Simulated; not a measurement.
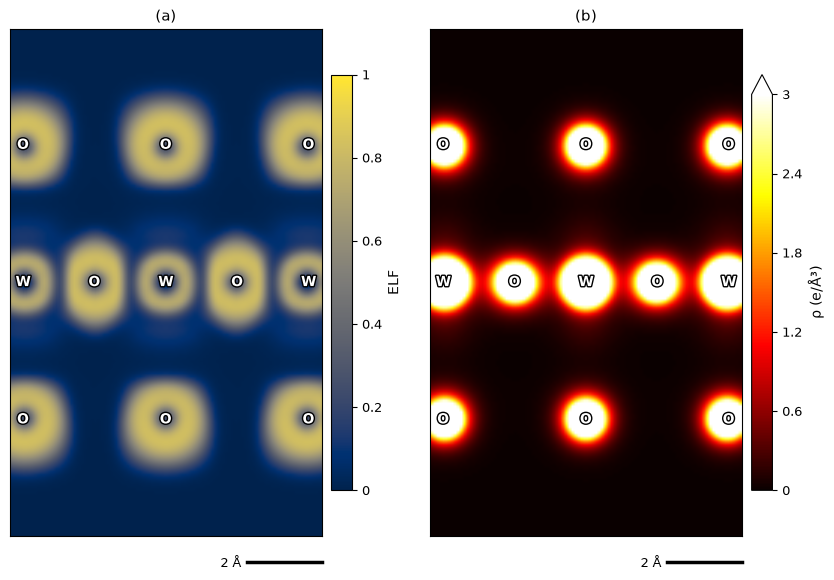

WO3. (a) electron localisation function; (b) valence electron density on the (110) plane of the conventional cell.

Space group P6/mmm; PAW files of the earlier set (soft_1).

All numbers below come from DFT PBE, scalar-relativistic, plane waves, PAW.

In a PAW calculation such maps are meaningful between the atoms, not at the nuclei.

Input file:

```
crystal:
  lattice:
    - [7.4420423857, 0.0, 0.0]
    - [-3.7210211929, 6.444997762, 0.0]
    - [0.0, 0.0, 3.8261081202]
  atoms:
    - { symbol: W, position: [0.5, 0.0, 0.0] }
    - { symbol: W, position: [0.5, 0.5, 0.0] }
    - { symbol: W, position: [0.0, 0.5, 0.0] }
    - { symbol: O, position: [0.5, 0.0, 0.5] }
    - { symbol: O, position: [0.5, 0.5, 0.5] }
    - { symbol: O, position: [1.0, 0.5, 0.5] }
    - { symbol: O, position: [0.2145052471, 0.4290104941, 0.0] }
    - { symbol: O, position: [0.7854947529, 0.2145052471, 0.0] }
    - { symbol: O, position: [0.5709895059, 0.7854947529, 0.0] }
    - { symbol: O, position: [0.7854947529, 0.5709895059, 0.0] }
    - { symbol: O, position: [0.2145052471, 0.7854947529, 0.0] }
    - { symbol: O, position: [0.4290104941, 0.2145052471, 0.0] }
basis:
  ecutwfc: 520.0
kpoints:
  mp_grid: { grid: [6, 6, 8] }
hamiltonian:
  xc: pbe
  pseudopotentials: { kind: paw, paw: { folder: soft_1 } }
scf:
  occupations: { method: gaussian, width: 0.05 }
output:
  forces: true
  stress: true
  eigenvalues: true
  write_density: true
  write_potential: true
  elf: true
  volumetric_format: npy
```

Command:

```sh
dft run input.yaml --threads 4 --pin off --max-ram 8192MiB --backend cpu --events-out ev --progress --plain --runs-dir out
```

Below, planes, directions and counts refer to the conventional cell (a = 7.44 Å, b = 7.44 Å, c = 3.83 Å, α = 90.00°, β = 90.00°, γ = 120.00°).

Q: Read the bonding off the picture.

A:
- Atoms in the plane: W and O.
- W–O (1.91 Å): the density is about 1.1 e/Å³ at the midpoint; the ELF peaks at about 0.80 in the valence shell of O, 0.6 Å from its nucleus, and drops to about 0.25 between the two atoms.
- The density dies away to nearly zero in the voids.
- The features right at W lie inside the PAW spheres, where the map follows smoothed inner orbitals and isn't to be read closely.

Q: Does the calculation give a band gap?

A: It is gapped, with a Kohn–Sham gap of 0.67 eV on the k-point mesh (the band edges may lie off the mesh, which would make the gap smaller).

Time and hardware: a run of the PBE single point behind this (12 atoms in its input) took 14 s on 4 threads of Arm Neoverse V2, with a peak memory of 0.86 GiB. The host was shared, so the time is rough. The program was a development build.
